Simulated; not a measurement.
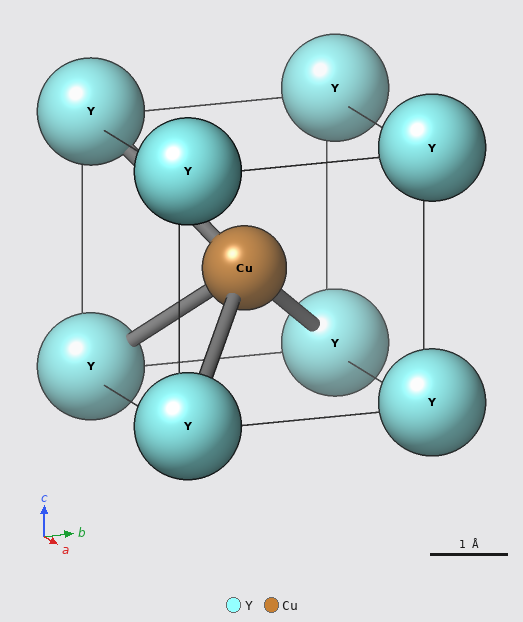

Figure 1. The structure (ball-and-stick view of the cell of the calculation, seen slightly off an axis). An atom can appear more than once, as a periodic image.

# Run report: YCu, single-point calculation

System: YCu (R3m, 2 atoms in the cell).
Method: DFT, PBEsol, plane waves, PAW, no spin polarisation.

The structure derives from a Materials Project entry. Figures and captions count atoms from 1; the log counts them from 0 in places.

## Input
```yaml
crystal:
  lattice:
    - [3.45811539, 0.0, 0.0]
    - [0.0, 3.45811539, 0.0]
    - [0.0, 0.0, 3.45811539]
  atoms:
    - { symbol: "Y", position: [0.025, 0.025, 0.025] }
    - { symbol: Cu, position: [0.475, 0.475, 0.475] }
kpoints:
  mp_grid: { grid: [9, 9, 9] }
scf:
  occupations: { method: tetrahedron }
hamiltonian:
  xc: pbesol
  pseudopotentials: { kind: paw }
output:
  forces: true
  stress: true
  eigenvalues: true
  populations: true
basis:
  xc_grid: 1
```

Hardware: 1 thread of Arm Neoverse V1, 112 GiB of memory available, shared host.

Launch command:
```bash
dft run input.yaml --threads 1 --pin off --max-ram 2048MiB --backend cpu --events-out ev --progress --plain --runs-dir out
```

## What the program printed
```
Warning: output.forces, output.stress, relax.cell or npt_langevin: where a Kohn–Sham band that disperses or a degenerate level is filled in part under the method tetrahedron, the forces or the stress that this run publishes need not agree with its energy (scf.occupations.method in the input reference, under Limitations); prefer a smearing scheme for the forces or the stress
Engine: dft, aarch64-unknown-linux-gnu
Pseudopotentials: kind: paw
Pseudopotential: Y, paw, valence charge 11, recommended cutoff 420 eV (normal), Y.paw
Pseudopotential: Cu, paw, valence charge 19, recommended cutoff 420 eV (normal), Cu.paw
Functional definition: PBEsol
  exchange = pbesol_x
  correlation = pbesol_c
Crystal: 2 atoms, lattice volume = 41.354 Å³
Basis set: ecut = 420 eV, 799 PW (Γ)
Bands: 19, of which v1, the nominal top of the filled ones, is band 15 counted from 1 (14 counted from 0)
Symmetry: 6 space group operations
Space group: R3m (ITA 160), of the structure as read, at distance tolerance 3.5e-5 Å
k-points: 85 of 729 (time reversal used)
Non-local potential: Y, projectors of the file, l = 0: 3, l = 1: 2, l = 2: 2, l = 3: 1
Non-local potential: Cu, projectors of the file, l = 0: 3, l = 1: 2, l = 2: 3, l = 3: 1
PAW form: soft (Blöchl's): semilocal exchange-correlation on the pseudo side does not see the compensation charge
PAW frozen core: Y, regenerated for the run's functional, and the local potential with it (the file was generated under x = pbe(κ = 0.804, μ = 0.2195149727645171), c = pbe(β = 0.06672455060314922))
PAW frozen core: Cu, regenerated for the run's functional, and the local potential with it (the file was generated under x = pbe(κ = 0.804, μ = 0.2195149727645171), c = pbe(β = 0.06672455060314922))
PAW one-centre angular grid: Y, 590 points (default); XC on 64 Gauss nodes
PAW one-centre angular grid: Cu, 590 points (default); XC on 64 Gauss nodes
Initial density: superposition of atomic densities (neutral atoms: chi_scale 0, normalization atom), corrected by the library's trained network
Initial wavefunctions: pseudopotential atomic-orbital guess
Functional: x = pbesol(κ = 0.804, μ = 0.12345679012345678), c = pbesol(β = 0.046)
SCF iter   1: F=—  HF=-10384.169470 eV  |F-HF|=—  |Δ(HF+E_count)|=         —  Δρ=1.43e-2  dr2=5.16e-2  ethr=1.77e-3  ⟨swp⟩=5.4  Hψ=7037  notcnv=0
preconditioner: auto → Kerker (q_TF=auto, 2.586 Å⁻¹)  [metal: no gap  n_scr=18 (ndim 8)  ℏωp=25.8 eV  f_vac=0.000]
SCF iter   2: F=—  HF=-10384.174419 eV  |F-HF|=—  |Δ(HF+E_count)|=   4.95e-3  Δρ=1.48e-2  dr2=5.73e-2  ethr=1.72e-4  ⟨swp⟩=2.0  Hψ=3788  notcnv=0  defer=6
SCF iter   3: F=—  HF=-10384.161944 eV  |F-HF|=—  |Δ(HF+E_count)|=   1.25e-2  Δρ=1.77e-3  dr2=8.71e-4  ethr=1.72e-4  ⟨swp⟩=2.0  Hψ=2503  notcnv=0  defer=6
SCF iter   4: F=—  HF=-10384.161784 eV  |F-HF|=—  |Δ(HF+E_count)|=   1.59e-4  Δρ=4.91e-4  dr2=7.44e-5  ethr=2.90e-6  ⟨swp⟩=2.2  Hψ=2769  notcnv=0  defer=6
SCF iter   5: F=—  HF=-10384.161784 eV  |F-HF|=—  |Δ(HF+E_count)|=   3.31e-7  Δρ=1.23e-4  dr2=4.82e-6  ethr=2.48e-7  ⟨swp⟩=2.1  Hψ=2558  notcnv=0  defer=6
SCF iter   6: F=—  HF=-10384.161786 eV  |F-HF|=—  |Δ(HF+E_count)|=   1.60e-6  Δρ=5.02e-5  dr2=7.31e-7  ethr=1.61e-8  ⟨swp⟩=2.0  Hψ=2540  notcnv=0  defer=6
SCF iter   7: F=-10384.161785 eV  HF=-10384.161785 eV  |F-HF|=4.13e-8  |Δ(HF+E_count)|=   3.09e-7  Δρ=1.10e-5  dr2=4.04e-8  ethr=3.33e-10  ⟨swp⟩=3.1  Hψ=6130  notcnv=0
SCF 1 converged in 7 iterations: F = -10384.161785 eV  dr2 = 4.04e-8
  greatest PAW one-centre occupation: 1.000 electrons in one spin orbital (limit 2), on the Cu atom at site 1 (counted from 0), in its partial waves of l = 0
SCF converged after 7 iterations
Stability not checked: this state was not tested for a lower state beside it, because cold or Methfessel-Paxton smearing, or corrected tetrahedra, fill the levels in a way that the test cannot read (fill_not_monotonic; see scf.lower_state_search)
Free energy (F): -10384.161785 eV
Harris-Foulkes:  -10384.161785 eV  (|F-HF|=4.13e-8)
Internal energy: -10384.161829 eV  (E = F + TS)
E sigma→0 (E₀):  -10384.161785 eV
Entropy (-TS):   0.000044 eV (0.022 meV/atom)
Fermi energy:    12.214405 eV
--- Per-component energies (eV) ---
  E_band       = -537.762195
  E_kinetic    = 605.991724
  E_local      = -5711.628948  (includes V_loc(G=0)·N_el)
  E_nonlocal   = 440.234530
  E_hartree    = 2471.114989
  E_xc         = -261.044384
  E_vxc        = -313.943629  (∫ρ·V_xc dr)
  E_paw        = -4397.846513  (= ΣΔE_a)
  E_vpaw       = -500.663957  (= ΣTr[D̂ρ^β])
  E_aug_tail   = 0.000271  (compensation charges beyond the density's cutoff)
  E_ewald      = -3531.338474
  E_core_change = 0.354975  (= ΣΔE_core)
  E_smearing   = 0.000044  (= −TS)
  E_closure    = 0.000000  (closes the sum)
  Σ components = -10384.161785   (vs F -10384.161785, Δ=0.00e0)
--- Forces (eV/Å), atoms counted from 1 ---
  atom   1  Y     -0.51774538    -0.51774538    -0.51774538
  atom   2  Cu     0.51771380     0.51771380     0.51771380
  max |Σ_I F_I| component: 3.16e-5 eV/Å
--- Stress (GPa, compression-positive) ---
       -0.380664       1.197276       1.197276
        1.197276      -0.380664       1.197276
        1.197276       1.197276      -0.380664
  P = ⅓ Tr σ = -0.3807 GPa (-3.807 kbar)
--- Band table (eV; the first three rows and the last of 85) ---
  k-point 0: bands = ["-100.2967", "-57.8346", "-57.7985", "-57.7985", "-30.2098", "-10.0677", "-10.0506", "-10.0506", "5.7787", "8.6053", "8.6053", "9.2791", "9.3580", "9.3580", "12.6539", "12.6539", "16.9835", "17.0227", "17.0227"]
  k-point 1: bands = ["-100.2967", "-57.8346", "-57.7986", "-57.7985", "-30.2055", "-10.1147", "-10.0561", "-10.0458", "5.9835", "8.6386", "8.6676", "9.2762", "9.3479", "9.3604", "12.6575", "12.6645", "16.2576", "16.3213", "17.0504"]
  k-point 2: bands = ["-100.2966", "-57.8347", "-57.7988", "-57.7985", "-30.1947", "-10.2555", "-10.0450", "-10.0337", "6.5647", "8.7262", "8.8187", "9.2689", "9.3203", "9.3676", "12.4378", "12.6718", "15.2841", "15.3709", "17.0630"]
  k-point 84: bands = ["-100.2966", "-57.8354", "-57.7994", "-57.7993", "-30.1074", "-10.3942", "-10.3778", "-10.3764", "9.0596", "9.1017", "9.1036", "9.5548", "9.5639", "10.3707", "10.7829", "10.8131", "14.4083", "17.3800", "17.4894"]
--- Löwdin populations: 2 sites ---
  site symbol       q [e]
     0      Y     11.1628
     1     Cu     18.6464
  spilling = 0.006361 (of n_electrons = 30.000000)
```

## File populations.tsv
```
# site	symbol	l	j	q
# orbitals = lowdin
# n_electrons = 30.000000
# spilling = 0.006361
0	Y	0_4S	-	1.962003
0	Y	0_5S	-	0.845466
0	Y	1_4P	-	5.977009
0	Y	2_4D	-	2.378278
1	Cu	0_3S	-	1.990937
1	Cu	0_4S	-	0.974046
1	Cu	1_3P	-	5.995751
1	Cu	2_3D	-	9.685674
```

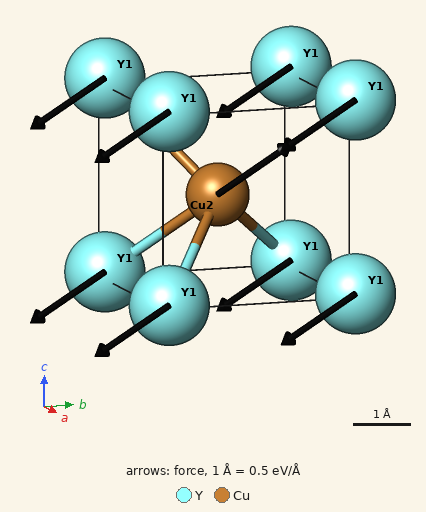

Figure 2. Forces on the atoms as black arrows (ball-and-stick view of the cell of the calculation, seen slightly off an axis; atoms are numbered from 1 in the order of the input). The largest act on Y1 (0.90 eV/Å); Cu2 (0.90 eV/Å). The geometry is not a stationary point of this energy.

## Key numbers

```json
{"quantity": "outcome", "value": "converged"}
{"quantity": "space group (tolerance 0.01 Å)", "value": "R3m (160)"}
{"quantity": "electrons treated", "value": "30"}
{"quantity": "free energy", "value": "−10384.1618 eV"}
{"quantity": "Fermi energy", "value": "12.214 eV"}
{"quantity": "pressure", "value": "−0.38 GPa"}
{"quantity": "largest force (length of the vector)", "value": "0.897 eV/Å"}
{"quantity": "wall time", "value": "7.1 s"}
{"quantity": "peak memory", "value": "0.35 GiB"}
```

Settings chosen away from the usual ones: scf.occupations.width = null, scf.occupations.method = "tetrahedron", basis.xc_grid = 1. The program warns: forces and stress from tetrahedron occupations may miss the slope of the energy.
